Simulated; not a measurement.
# Band structure of GaN by PBEsol, PBE and LDA

GaN in the hexagonal space group P6₃mc, with a = 3.180 Å and c = 5.166 Å. The same cell and path were run with PBEsol, PBE and LDA. Each set has its zero at its own valence-band top.

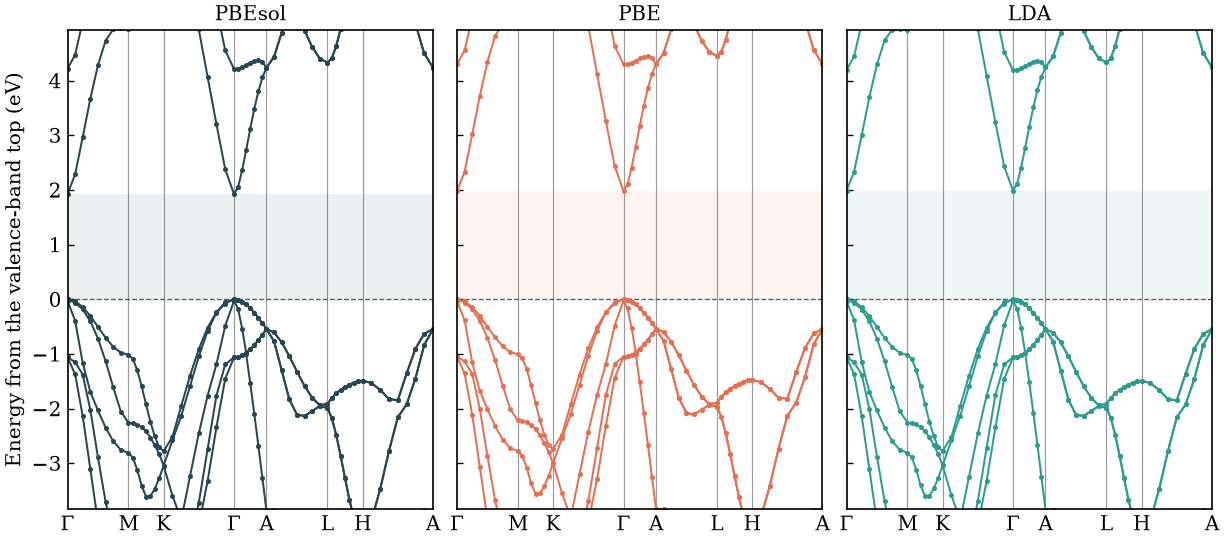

| functional | gap on the path (eV) | smallest vertical gap (eV) | valence top | conduction bottom |
| --- | --- | --- | --- | --- |
| PBEsol | 1.92 | 1.92 | Γ | Γ |
| PBE | 1.98 | 1.98 | Γ | Γ |
| LDA | 1.99 | 1.99 | Γ | Γ |

LDA gives the widest gap on this path, 1.99 eV, and PBEsol the narrowest, 1.92 eV: 0.07 eV apart. Both band edges stay at the same points.

Values given without a source come from calculations.

Measured cost of the runs behind these results (GaN, 4 atoms, k-mesh 12×12×6, cutoff 420 eV), all on 4 threads of Arm Neoverse V1, shared host:

| run | level | dense mesh | wall time |
| --- | --- | --- | --- |
| relaxation of atoms | PBEsol | – | 8.9 s |
| SCF, dense-mesh levels and bands, from a saved state | PBEsol | 24×24×12 | 13 s |
| SCF | LDA | – | 2.5 s |
| SCF, dense-mesh levels and bands, from a saved state | LDA | 18×18×10 | 8.1 s |
| SCF | PBE | – | 2.2 s |
| SCF, dense-mesh levels and bands, from a saved state | PBE | 18×18×10 | 8 s |
